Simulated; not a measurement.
# Bilayer T-MnO2: surface electronic structure, part 3 of 4

How far below the vacuum do the levels of bilayer T-MnO2 lie, and where along the normal do they sit?

DFT, PBEsol+U, plane-wave PAW, default files, scalar-relativistic.

So far, ionisation potential, upper face (eV): step 3 (relaxing the atoms) 8.32.

### Step 4. Layer-resolved bands, DOS and potential (continued)

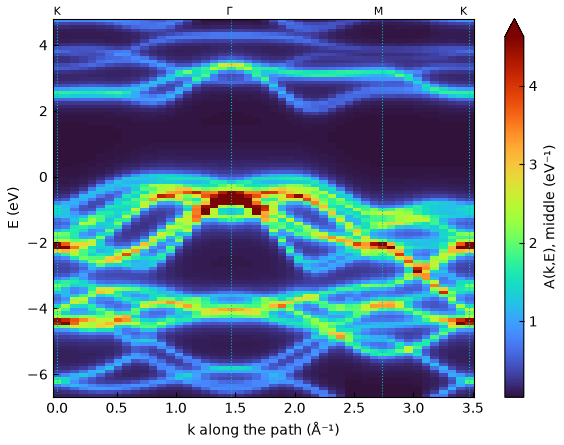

A(k,E), middle over k along the path and E. Zero: valence-band maximum.

Peaks of A(k,E) at the labelled points: for each region the eleven nearest the zero at most, each over 6 % of that point's highest, and the highest may be left out; weight and spread sum the levels within three half widths or 0.3 eV, so near peaks share levels. Peaks of the spectral function, the first 40 of 96 rows:

```csv
point,weight on,E (eV),A (1/eV),weight near the peak,rms spread of levels (eV)
K,total,-6.19,12.51,4,0.017
K,total,-4.39,16.63,6,0.05
K,total,-4.05,7.885,4,0.153
K,total,-3.31,11.95,6,0.104
K,total,-2.09,15.34,7,0.084
K,total,-1.03,8.873,4,0.098
K,total,2.53,10.11,4,0.056
K,total,3.31,7.024,2,0.011
K,total,3.81,11.97,4,0.034
K,top,-6.19,5.274,1.685,0.016
K,top,-4.39,6.038,2.159,0.049
K,top,-4.05,2.756,1.407,0.154
K,top,-3.45,4.513,2.562,0.105
K,top,-3.31,4.996,2.562,0.105
K,top,-2.07,5.187,2.467,0.086
K,top,-1.03,3.745,1.604,0.091
K,top,2.53,4.241,1.685,0.056
K,top,3.31,3.283,0.937,0.011
K,top,3.81,5.711,1.906,0.034
K,middle,-4.39,4.867,1.796,0.053
K,middle,-4.05,2.531,1.266,0.149
K,middle,-3.31,2.061,0.923,0.095
K,middle,-2.13,5.532,2.171,0.063
K,middle,-1.75,2.221,0.631,0.086
K,middle,-1.15,1.456,0.827,0.119
K,middle,-1.03,1.452,0.827,0.119
K,middle,-0.91,1.468,0.827,0.119
K,middle,2.53,1.747,0.679,0.052
K,middle,3.31,0.525,0.145,0.011
K,middle,3.81,0.611,0.209,0.044
Γ,total,-6.47,4.35,2,0.09
Γ,total,-6.31,4.598,2,0.09
Γ,total,-5.85,13.02,4,0.002
Γ,total,-4.05,14.95,6,0.1
Γ,total,-3.59,13.71,4,0.001
Γ,total,-1.25,6.851,2,0.031
Γ,total,-0.69,21.89,11,0.095
Γ,total,-0.55,21.1,12,0.139
Γ,total,2.89,13.28,4,0.001
Γ,total,3.37,13.19,4,0.01
```

The DOS has structure finer than the step of the table below, so its rows give means over 2 eV, whole bins alone (the curve runs from -20.5 to 7.07 eV). Peaks (eV: height): total -16.8: 10.8, -3.9: 8.08, -2.1: 6.57, 3.2: 7.31; O 2p -3.9: 4.59, -3.4: 3.44, -2.1: 4.91, -0.6: 5.31; Mn 3d -4.4: 3.51, 3.2: 5.05, 3.7: 5.80, 4.9: 3.94; O 2s -16.8: 9.66; Mn 4p* -4.0: 0.0830, -2.1: 0.0888, -1.2: 0.0877, 4.9: 0.0682.

* holds the states left over by the projection beside any projected weight of its own. Table of DOS by E, zero at the valence-band maximum; means over each step; values in states/eV/cell:

```csv
E (eV),total,O 2p,Mn 3d,O 2s,Mn 4p*,Mn 4s
-18,1.86,0.0497,0.0813,1.46,0.0116,0.250
-16,2.14,0.0191,0.166,1.94,0.0111,0.00620
-14,0,0,0,0,0,0
-12,0,0,0,0,0,0
-10,0,0,0,0,0,0
-8,0.136,0.0499,0.0803,0.00181,5.8e-4,0.00326
-6,2.24,0.867,1.30,0.0304,0.0133,0.0232
-4,5.62,3.13,2.27,0.105,0.0514,0.0702
-2,4.66,3.47,0.988,0.0910,0.0605,0.0523
0,2.34,2.01,0.281,0.0187,0.0282,0.00324
2,1.67,0.808,0.785,0.0567,0.0198,0.00201
4,4.62,0.945,3.55,0.0720,0.0358,0.0119
6,0.711,0.255,0.443,0.00649,0.00559,5.2e-4
```

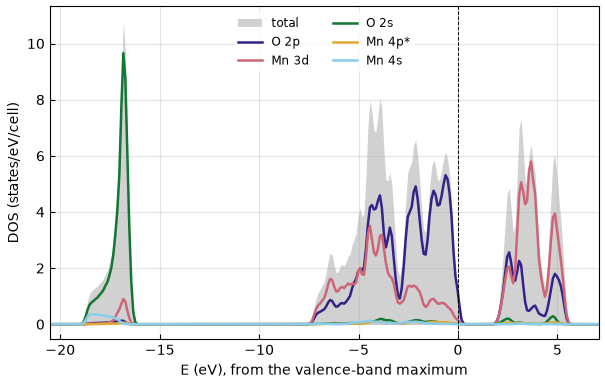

DOS against E.

Sums over each group's atoms; a table of it gives point samples, which can step over narrow peaks. DOS of the group against E, zero at the valence-band maximum; 7 of 12 lines; values in states/eV:

```csv
E (eV),layer 2: Mn 3d,other layers: Mn 3d,layer 1: O 2p,other layers: O 2p,layer 3: O 2p,middle: O 2p,layer 2: Mn 4s
-20.0,0,0,0,0,0,0,0
-17.5,0.0355,0.0355,0.0171,0.0171,0.0173,0.0173,0.135
-15.0,0,0,0,0,0,0,0
-12.5,0,0,0,0,0,0,0
-10.0,0,0,0,0,0,0,0
-7.5,0.00741,0.00741,0.00234,0.00234,0.00239,0.00239,3.6e-4
-5.0,0.876,0.876,0.450,0.450,0.459,0.459,0.0373
-2.5,0.656,0.656,0.942,0.942,0.932,0.932,0.0410
0.0,0.0692,0.0692,0.204,0.204,0.333,0.333,8.7e-4
2.5,0.970,0.970,0.586,0.586,0.596,0.596,0.00110
5.0,1.62,1.62,0.408,0.408,0.413,0.413,0.00284
```

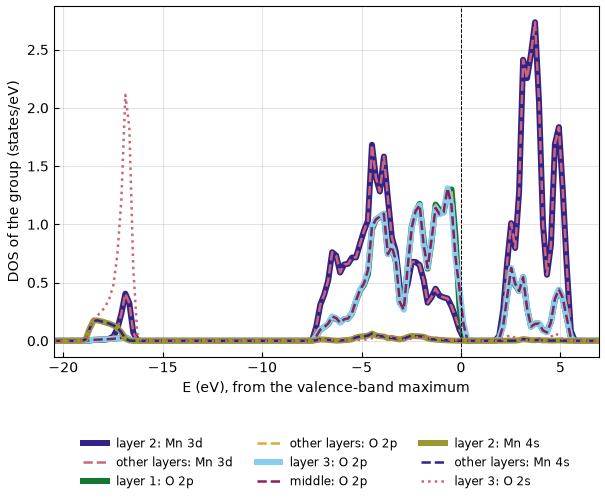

DOS of the group against E.

Simulated valence spectra by photon energy, shown to 13 eV, since a deeper line would dwarf them at some energies; the 100 % can be that line's tail at the edge; this run's widths, added to any smearing of the DOS itself: Gaussian 0.1 eV, Lorentzian 0.05 eV. The intensity by binding energy, zero at the valence-band maximum; values in % of the maximum within 13 eV:

```csv
binding energy (eV),21.2 eV,40.8 eV,1486.7 eV,5950 eV
0,22.3,19.1,8.69,7.02
2,84.6,81.1,57.6,73.0
4,93.4,97.3,92.7,93.4
6,18.2,22.7,31.0,21.1
8,0.242,0.277,0.386,0.464
10,0.0798,0.0926,0.209,0.403
12,-,0.0599,0.286,0.679
```

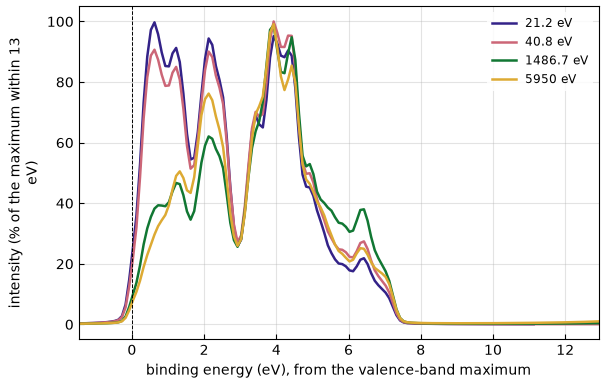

Intensity, plotted against binding energy.

Maxima picked by a test of local sharpness, so broad peaks and shoulders can be missing; peaks within 0.45 eV of a curve's cut are left out. Valence peaks, by row:

```csv
photon energy (eV),binding energy (eV),height (% of the maximum within 13 eV),main shell,its share (%)
21.2,6.401,22.04,O 2p,72.36
21.2,4.351,90.87,O 2p,86.56
21.2,3.951,95.51,O 2p,87.82
21.2,3.451,68.99,O 2p,89.86
21.2,2.151,95.04,O 2p,94.38
21.2,1.201,91.62,O 2p,96.21
21.2,0.601,100,O 2p,97.29
40.8,16.8,56.23,O 2s,84.36
40.8,6.401,27.69,O 2p,49.94
40.8,4.401,96.5,O 2p,69.81
40.8,3.901,100,O 2p,72.1
40.8,3.451,70.34,O 2p,76.75
40.8,2.151,90.66,O 2p,86.16
40.8,1.201,85.29,O 2p,90.4
40.8,0.601,90.94,O 2p,93.19
1487,16.8,961.4,O 2s,98.15
1487,6.401,38.49,Mn 3d,81.23
1487,4.901,53.03,Mn 3d,73.17
1487,4.451,94.81,Mn 3d,69.68
1487,3.901,100,Mn 3d,61.47
1487,2.151,62.39,Mn 3d,43.08
1487,1.251,47.01,Mn 3d,37.86
1487,0.751,39.39,O 2p,45.09
5950,16.8,2472,O 2s,99.48
5950,6.351,25.36,Mn 3d,47.29
5950,4.451,85.62,Mn 4s,30.97
5950,3.901,100,O 2s,50.42
5950,2.151,76.24,O 2s,50.74
5950,1.301,50.58,O 2s,57.39
```

From the valence-band maximum. Table of planar mean, electrostatic potential by z:

```csv
z (Å),"planar mean, electrostatic potential (eV)"
0,8.32
1,8.32
2,8.32
3,8.32
4,8.32
5,8.32
6,8.24
7,4.44
8,-11.4
9,-12.4
10,2.29
11,8.07
12,2.60
13,-12.2
14,-11.5
15,4.19
16,8.24
17,8.32
18,8.32
19,8.32
20,8.32
21,8.32
```

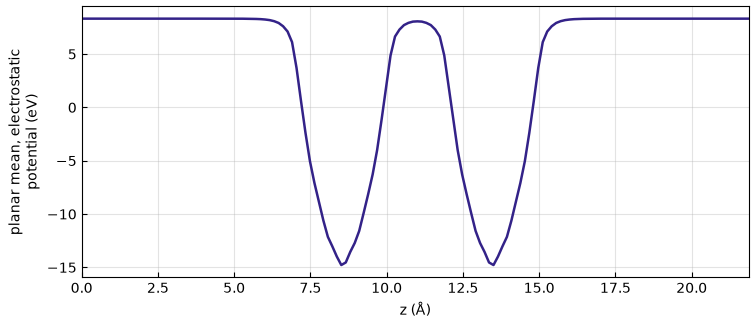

Planar mean, electrostatic potential, plotted against z.

The intensity has structure finer than the step of the table below, so its rows give means over 1 eV, whole bins alone (the curve runs from -20.5 to 1.47 eV). Peaks (eV: height): O K -4.0: 87.1, -2.1: 91.5, -0.6: 99.8; O K, E along x -4.0: 105, -2.1: 96.8; O K, E along y -4.0: 105, -2.1: 96.8; O K, E along z -3.8: 54.9, -2.2: 83.8, -0.6: 159; Mn L-alpha -16.8: 19.2, -4.3: 99.6.

Shapes are the site's partial DOS without matrix elements, which overweights lines from ligand s bands. Table of intensity by emission energy less the core level's binding energy, zero at the valence-band maximum; means over each step; values in % of the unpolarised maximum:

```csv
emission energy less the core level's binding energy (eV),O K,"O K, E along x","O K, E along y","O K, E along z",Mn L-alpha
-20,0.0504,0.0405,0.0405,0.0701,0.192
-19,0.230,0.0683,0.0683,0.552,0.456
-18,1.08,0.373,0.373,2.48,2.02
-17,1.64,0.593,0.593,3.73,13.3
-16,0.165,0.0955,0.0955,0.305,2.69
-15,0.0882,0.0807,0.0807,0.103,0.472
-14,0.0944,0.0936,0.0936,0.0959,0.332
-13,0.111,0.114,0.114,0.106,0.332
-12,0.138,0.144,0.144,0.126,0.390
-11,0.179,0.189,0.189,0.159,0.508
-10,0.246,0.262,0.262,0.212,0.730
-9,0.373,0.404,0.404,0.311,1.22
-8,0.817,0.911,0.911,0.630,3.23
-7,8.80,9.96,9.96,6.49,25.9
-6,17.4,18.3,18.3,15.6,49.8
-5,41.9,51.3,51.3,23.2,69.8
-4,79.2,94.5,94.5,48.5,92.9
-3,51.6,58.4,58.4,38.1,49.1
-2,78.9,81.4,81.4,73.9,40.5
-1,91.9,67.4,67.4,141,28.1
0,36.8,21.4,21.4,67.7,9.90
```

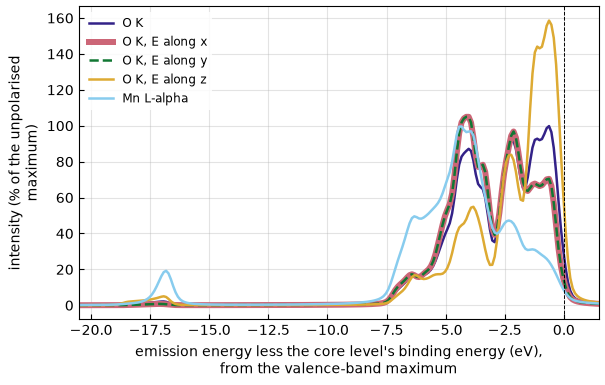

Intensity, plotted against emission energy less the core level's binding energy.

Window up to 7.1 eV. Shell moments, by row:

```csv
element,shell,occupied states an atom,centre of occupied part (eV),rms width of occupied part (eV),centre up to the window's top (eV),rms width up to the window's top (eV)
O,2s,1.821,-16.15,3.553,-15.44,5.075
O,2p,4.799,-2.798,2.125,-1.698,3.114
Mn,4s,0.4081,-12.62,6.952,-12.07,7.44
Mn,4p*,0.1767,-4.581,5.086,-2.455,5.702
Mn,3d,5.164,-4.63,3.212,-0.5874,4.83
```

Shapes are the site's partial DOS without matrix elements, which overweights lines from ligand s bands. Emission peaks, by row:

```csv
line,energy (eV),height (%)
O K,-6.351,16.88
O K,-4.001,87.26
O K,-2.151,91.96
O K,-1.151,92.94
O K,-0.651,100
"O K, E along x",-6.451,17.28
"O K, E along x",-4.051,105.2
"O K, E along x",-3.451,78.38
"O K, E along x",-2.151,96.91
"O K, E along x",-1.251,67.82
"O K, E along x",-0.651,70.73
"O K, E along y",-6.451,17.28
"O K, E along y",-4.051,105.2
"O K, E along y",-3.451,78.38
"O K, E along y",-2.151,96.91
"O K, E along y",-1.251,67.82
"O K, E along y",-0.651,70.73
"O K, E along z",-6.301,16.85
"O K, E along z",-3.851,55.12
"O K, E along z",-2.251,84.14
"O K, E along z",-1.151,144.1
"O K, E along z",-0.601,158.6
Mn L-alpha,-16.85,19.28
Mn L-alpha,-6.301,49.57
Mn L-alpha,-4.401,100
Mn L-alpha,-3.951,97.07
Mn L-alpha,-2.351,47.21
```

The spectra weight each projected shell by its atomic cross section (Dirac–Hartree–Slater) and angular factor, for linear light with the analyser at 10° from the polarisation. Broadening, on top of any smearing of the DOS itself: a Gaussian of 0.1 eV and a Lorentzian of 0.05 eV plus 0 times the binding energy (full widths), Fermi edge at 300 K. Each atom is damped by exp[−depth/(λ cos θ)], θ = 60° from the normal, λ from the universal curve. Curves are cut 10 eV under the photon energy, above any shell that the free atom's threshold puts out of reach, or at the lower edge of the window: 11.2 eV at 21.2 eV, 20.6 eV at 40.8 eV, 20.6 eV at 1486.7 eV and 20.6 eV at 5950 eV. A star in tables and legends marks shells that hold the states left over by the projection (0.6 % of the filled ones), a stand-in for orbitals that the files don't project on. Dipole terms alone, which is rough above 3 keV; no background, satellites or final-state effects.

How the area divides among the shells (%):

```csv
shell,21.2 eV,40.8 eV,1486.7 eV,5950 eV
O 2s,0.0,8.8,71.8,87.2
O 2p,90.3,70.9,6.5,1.5
Mn 4s,0.1,0.1,2.5,7.7
Mn 3d,9.6,20.2,18.9,3.4
```

Regions along c: top from 12.7 to 18.4 Å, middle from 9.3 to 12.7 Å. The top region's edge passes close to a layer, so the weights are only a guide.

States with weight above 0.08 nearest the zero at Γ of the zone, within the window kept, -6.9 to 4.9 eV (levels that the program groups as degenerate share a row):

```csv
E (eV),"weight, total","weight, top","weight, middle",spin
-1.29,1.00,0.37,0.28,down
-1.23,1.00,0.31,0.40,up
-0.78,1.00,0.35,0.32,down
-0.74,1.00,0.44,0.13,up
-0.71,2.00,0.64,0.76,down
-0.69,2.00,0.64,0.76,down
-0.55,2.00,0.64,0.76,up
-0.53,2.00,0.64,0.76,up
-0.52,1.00,0.44,0.13,up
-0.26,1.00,0.31,0.40,up
```

The largest force component on a free atom is 0.039 eV/Å, a little over the usual target of 0.03 eV/Å.

### Step 5. Core levels by total-energy differences

System of this step: MnO2. The cell holds 24 atoms: 16 O and 8 Mn. Its edges and angles: a = 5.710 Å, b = 5.710 Å, c = 22.015 Å, α = 90.0°, β = 90.0°, γ = 120.0°. It derives from MnO2. How the cell was made: sheets cut from a layered crystal; 2 sheets. Regions: L1, 4 atoms (4 O); L2, 4 atoms (4 Mn); L3, 4 atoms (4 O); mid, 4 atoms (4 O); rest, 8 atoms (4 Mn and 4 O). Vacuum lies along c.

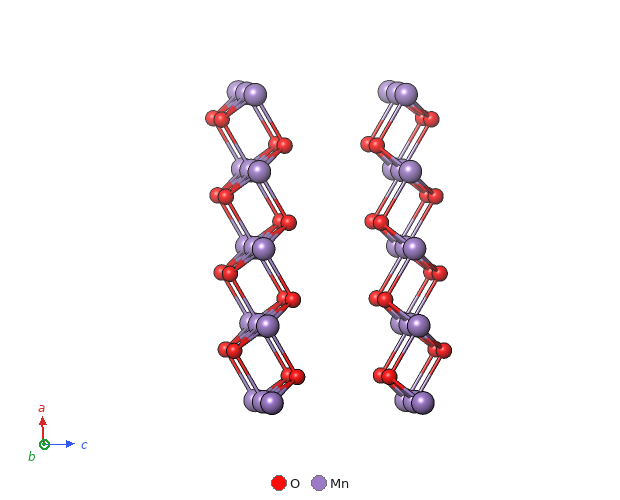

The cell of this step (oxygen red, manganese light purple). 2×1×1 cells are drawn. Some periodic images of atoms are drawn too.

Core levels are what XPS measures. Each chosen atom gets a core hole in a self-consistent pass of its own, in a cell repeated 2×2×1 to part the hole from its images.

Input file input.yaml:

```yaml
crystal:
  lattice:
    - [5.7099108739, 6.0e-10, 0.0]
    - [-2.8549554374, 4.9449278698, 0.0]
    - [0.0, 0.0, 22.0150501733]
  atoms:
    - { symbol: O, position: [0.3333333333, 0.1666666667, 0.6547635174] }
    - { symbol: O, position: [0.3333333333, 0.6666666667, 0.6547635174] }
    - { symbol: O, position: [0.8333333333, 0.1666666667, 0.6547635174] }
    - { symbol: O, position: [0.8333333333, 0.6666666667, 0.6547635174] }
    - { symbol: Mn, position: [0.0, 0.0, 0.6114083331], spin: 4.0 }
    - { symbol: Mn, position: [0.0, 0.5, 0.6114083331], spin: 4.0 }
    - { symbol: Mn, position: [0.5, 0.0, 0.6114083331], spin: 4.0 }
    - { symbol: Mn, position: [0.5, 0.5, 0.6114083331], spin: 4.0 }
    - { symbol: O, position: [0.1666666667, 0.3333333333, 0.5680772318] }
    - { symbol: O, position: [0.1666666667, 0.8333333333, 0.5680772318] }
    - { symbol: O, position: [0.6666666667, 0.3333333333, 0.5680772318] }
    - { symbol: O, position: [0.6666666667, 0.8333333333, 0.5680772318] }
    - { symbol: O, position: [0.1666666667, 0.3333333333, 0.4319227682] }
    - { symbol: O, position: [0.1666666667, 0.8333333333, 0.4319227682] }
    - { symbol: O, position: [0.6666666667, 0.3333333333, 0.4319227682] }
    - { symbol: O, position: [0.6666666667, 0.8333333333, 0.4319227682] }
    - { symbol: Mn, position: [0.0, 0.0, 0.3885916669], spin: 4.0 }
    - { symbol: Mn, position: [0.0, 0.5, 0.3885916669], spin: 4.0 }
    - { symbol: Mn, position: [0.5, 0.0, 0.3885916669], spin: 4.0 }
    - { symbol: Mn, position: [0.5, 0.5, 0.3885916669], spin: 4.0 }
    - { symbol: O, position: [0.3333333333, 0.1666666667, 0.3452364826] }
    - { symbol: O, position: [0.3333333333, 0.6666666667, 0.3452364826] }
    - { symbol: O, position: [0.8333333333, 0.1666666667, 0.3452364826] }
    - { symbol: O, position: [0.8333333333, 0.6666666667, 0.3452364826] }
magnetization:
  spin_polarized: true
kpoints:
  mp_grid: { grid: [12, 12, 1] }
scf:
  occupations: { method: fermi_dirac, width: 0.05 }
  n_extra_bands: 8
hamiltonian:
  xc: pbesol
  pseudopotentials: { kind: paw }
  hubbard: [{ species: Mn, l: d, u_eff: 3.9 }]
output:
  forces: true
  write_potential: true
  volumetric_format: []
  core_levels: { shells: { O: "1s", Mn: "2p" }, counted_from: conduction_bottom }
```

On the command line:

```
> dft run input.yaml --threads 4 --pin off --max-ram 12288MiB --backend cpu --events-out ev --progress --plain --runs-dir out
```

Numbers of over 12 decimals in the logs are rounded to 6 here.

Output:

```text
Error: inconsistent input (scf.n_extra_bands): n_bands = 116 cannot host the net starting moment |Σ_I m_I| = 32.0000 μB: with N_el = 216 the majority spin channel must hold (N_el + |M|)/2 = 124.0000 electrons at no more than one per band — at least 124 bands (116 bands cap the reachable moment at 2·n_bands − N_el = 16.0000 μB); raise scf.n_extra_bands until at least 124 bands are solved (omitted, it auto-derives to 149) or lower the seeds (crystal.atoms[].spin / magnetization.per_species / magnetization.initial_magnetization)
```

Run time: 0.11 s. Hardware: 4 threads of Intel Xeon Platinum 8488C (Sapphire Rapids), shared host; peak memory 0.1 GiB.

The run ended with an error.

The program's message: “Error: inconsistent input (scf.n_extra_bands): n_bands = 116 cannot host the net starting moment |Σ_I m_I| = 32.0000 μB: with N_el = 216 the majority spin channel must hold (N_el + |M|)/2 = 124.0000 e …”

(Continued in part 4 of 4.)

[Logs are printed without paths, hosts, clocks, repeated set-up lines and the standing remarks that a program may print on its own settings, such as how far it seeks lower states.]

[Hosts, paths, dates, database ids (printed as entryN), source tags and the programs' standing remarks are cut or masked in the printed files.]

[Maps of the electrostatic potential energy from the program leave out the sawtooth potential of an applied field or a dipole correction, so their vacuum need not be flat; work functions include it.]
